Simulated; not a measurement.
BN (charge +0.5): single-point calculation

System: BN (F-43m, 2 atoms in the cell, total charge +0.5).
Method: DFT PBE, scalar-relativistic, plane waves, PAW, no spin polarisation.

The structure derives from a Materials Project entry.

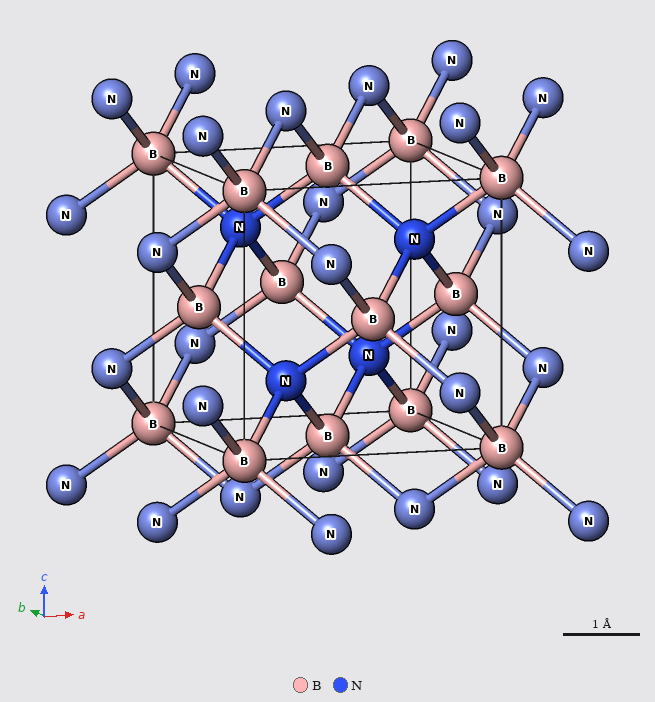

Figure 1. The structure as given in the input (ball-and-stick view of the cell 4 times as large as that of the calculation, set on its symmetry axes, seen slightly off an axis; neighbours outside the cell are drawn fainter). Near neighbours in the crystal (not all of them lie inside the picture): B has 4 N at 1.57 Å; N has 4 B at 1.57 Å.

**Input**
```yaml
crystal:
  lattice:
    - [0.0, 1.813001, 1.813001]
    - [1.813001, 0.0, 1.813001]
    - [1.813001, 1.813001, 0.0]
  atoms:
    - { symbol: B, position: [0.0, 0.0, 0.0] }
    - { symbol: "N", position: [0.75, 0.75, 0.75] }
total_charge: 0.5
basis:
  ecutwfc: 420
  fft_grid_basis: typed
kpoints:
  mp_grid: { grid: [14, 14, 14] }
hamiltonian:
  xc: pbe
scf:
  occupations: { method: gaussian, width: 0.05 }
output:
  forces: true
  stress: true
  eigenvalues: true
  bader: true
  write_density: true
  volumetric_format: npy
```

Machine: 2 threads of Intel Xeon (Granite Rapids), 64 GiB of memory available, shared host.

Launched with:
```bash
dft run input.yaml --threads 2 --pin off --max-ram 4096MiB --backend cpu --events-out ev --progress --plain --runs-dir out
```

**Log**
```
Engine: dft, x86_64-unknown-linux-gnu
Pseudopotentials: kind: paw
Pseudopotential: B, paw, valence charge 3, recommended cutoff 420 eV (normal), B.paw
Pseudopotential: N, paw, valence charge 5, recommended cutoff 420 eV (normal), N.paw
Functional definition: PBE
  parameter kappa = 0.804
  parameter beta = 0.06672455060314922
  exchange = pbe_x(kappa = kappa, mu = beta*pi^2/3)
  correlation = pbe_c(beta = beta)
Crystal: 2 atoms, lattice volume = 11.919 Å³
Basis set: ecut = 420 eV, 259 PW (Γ), exchange–correlation on 36×36×36 points (8 copies of the dense FFT grid, shifted against one another)
Bands: 8, of which v1, the nominal top of the filled ones, is band 4 counted from 1 (3 counted from 0)
Symmetry: 24 space group operations
Space group: F-43m (ITA 216), of the structure as read, at distance tolerance 2.3e-5 Å
k-points: 104 of 2744 (time reversal used)
Non-local potential: B, projectors of the file, l = 0: 2, l = 1: 2, l = 2: 1
Non-local potential: N, projectors of the file, l = 0: 2, l = 1: 2, l = 2: 1
PAW form: soft (Blöchl's): semilocal exchange-correlation on the pseudo side does not see the compensation charge
PAW one-centre angular grid: B, 110 points (default); XC on 64 Gauss nodes
PAW one-centre angular grid: N, 110 points (default); XC on 64 Gauss nodes
Initial density: superposition of atomic densities (neutral atoms scaled as one to the charged cell's electrons: chi_scale 0, normalization atom), corrected by the library's trained network
Initial wavefunctions: pseudopotential atomic-orbital guess
Functional: x = pbe(κ = 0.804, μ = 0.2195149727645171), c = pbe(β = 0.06672455060314922)
SCF iter   1: F=—  HF=-547.201080 eV  |F-HF|=—  |Δ(HF+E_count)|=         —  Δρ=4.65e-2  dr2=1.97e-1  ethr=1.77e-3  ⟨swp⟩=4.4  Hψ=5361  notcnv=0
preconditioner: auto → none  [metal: Δε(μ)=0.016 eV  Ē_g=19.890 eV  σ=0.050 eV  W_gap=0.18  n_scr=0 (ndim 8)  ℏωp=29.5 eV  f_vac=0.000  D(μ)=0.74/eV (n_scr^D=8)]
SCF iter   2: F=—  HF=-547.149611 eV  |F-HF|=—  |Δ(HF+E_count)|=   5.15e-2  Δρ=8.92e-3  dr2=7.44e-3  ethr=1.77e-3  ⟨swp⟩=2.5  Hψ=2208  notcnv=0  defer=19
SCF iter   3: F=—  HF=-547.149007 eV  |F-HF|=—  |Δ(HF+E_count)|=   6.04e-4  Δρ=1.03e-3  dr2=7.73e-5  ethr=9.91e-5  ⟨swp⟩=2.5  Hψ=1571  notcnv=0  defer=19
SCF iter   4: F=—  HF=-547.150329 eV  |F-HF|=—  |Δ(HF+E_count)|=   1.32e-3  Δρ=1.42e-4  dr2=6.86e-7  ethr=1.03e-6  ⟨swp⟩=2.7  Hψ=1158  notcnv=0  defer=19
iter 5 did not close the SCF: its close was put off for the readings that it lacked (scf_convergence_deferred on its scf_iter line)
SCF iter   5: F=-547.150334 eV  HF=-547.150334 eV  |F-HF|=1.01e-8  |Δ(HF+E_count)|=   4.87e-6  Δρ=4.63e-5  dr2=6.01e-8  ethr=9.15e-9  ⟨swp⟩=1.4  Hψ=880  notcnv=0  defer=19
SCF iter   6: F=-547.150334 eV  HF=-547.150334 eV  |F-HF|=1.12e-10  |Δ(HF+E_count)|=   1.34e-8  Δρ=1.05e-6  dr2=4.06e-11  ethr=8.01e-10  ⟨swp⟩=2.9  Hψ=3290  notcnv=0
SCF 1 converged in 6 iterations: F = -547.150334 eV  dr2 = 4.06e-11
  greatest PAW one-centre occupation: 0.793 electrons in one spin orbital (limit 2), on the N atom at site 1 (counted from 0), in its partial waves of l = 0
SCF converged after 6 iterations
Free energy (F): -547.150334 eV
Harris-Foulkes:  -547.150334 eV  (|F-HF|=1.12e-10)
Internal energy: -547.149436 eV  (E = F + TS)
E sigma→0 (E₀):  -547.149885 eV
Entropy (-TS):   -0.000898 eV (-0.449 meV/atom)
Fermi energy:    8.940513 eV
--- Per-component energies (eV) ---
  E_band       = 19.082730
  E_kinetic    = 170.858273
  E_local      = -169.522489  (includes V_loc(G=0)·N_el)
  E_nonlocal   = 55.360925
  E_hartree    = 45.551464
  E_xc         = -86.783622
  E_vxc        = -107.529242  (∫ρ·V_xc dr)
  E_paw        = -205.316842  (= ΣΔE_a)
  E_vpaw       = -21.187768  (= ΣTr[D̂ρ^β])
  E_aug_tail   = 0.000096  (compensation charges beyond the density's cutoff)
  E_ewald      = -357.297240
  E_smearing   = -0.000898  (= −TS)
  E_closure    = 0.000000  (closes the sum)
  E_deformation_potential = 10.296761  (in the stress; not in F)
  Σ components = -547.150334   (vs F -547.150334, Δ=0.00e0)
--- Forces (eV/Å), atoms counted from 1 ---
  atom   1  B     -0.00000000     0.00000000     0.00000000
  atom   2  N      0.00000000     0.00000000     0.00000000
  max |Σ_I F_I| component: 5.09e-16 eV/Å
--- Stress (GPa, compression-positive) ---
       37.414038       0.000000      -0.000000
       -0.000000      37.414038       0.000000
       -0.000000       0.000000      37.414038
  P = ⅓ Tr σ = 37.4140 GPa (374.140 kbar)
--- Band table (eV; the first three rows and the last of 104) ---
  k-point 0: bands = ["-9.1806", "10.5404", "10.5404", "10.5404", "19.9204", "19.9204", "19.9204", "21.1599"]
  k-point 1: bands = ["-9.0600", "9.9136", "10.4193", "10.4193", "20.0533", "20.1104", "20.1104", "21.5582"]
  k-point 2: bands = ["-8.7022", "8.3629", "10.1040", "10.1040", "20.2797", "20.5882", "20.5882", "22.5765"]
  k-point 103: bands = ["-3.6378", "3.1796", "4.2363", "4.5987", "20.1967", "24.4675", "24.6848", "26.5366"]
--- Bader charges: 2 sites ---
  site symbol  charge [e]  shift [e]
     0      B      2.2225     0.0005
     1      N     -1.7225     0.0005
  estimated error of the sums over rays = 4.3e-4 e
```

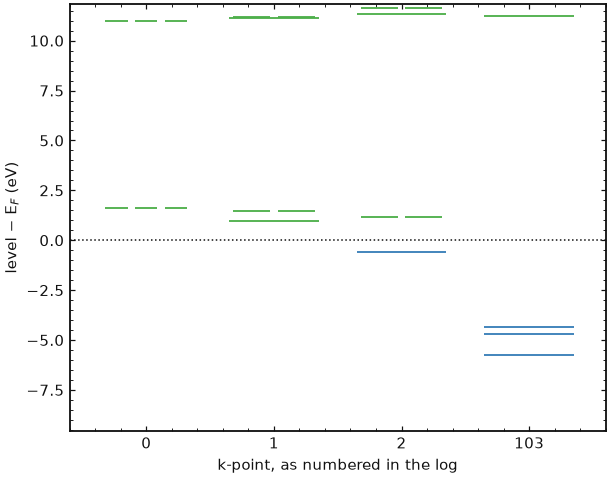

Figure 2. Kohn–Sham levels near the Fermi level (dotted) at the few k-points that the log prints; levels within 0.02 eV of each other stand side by side. The system is metallic on the full mesh.

**Results in brief**

```csv
quantity,value
outcome,converged
space group (tolerance 0.01 Å),F-43m (216)
electrons treated,7.500
free energy,−547.1503 eV
Fermi energy,8.941 eV
gap on the k-point mesh,none (metallic)
pressure,37.41 GPa
largest force (length of the vector),under 0.001 eV/Å
wall time,6.4 s (CPU time 13 s)
peak memory,0.31 GiB
```
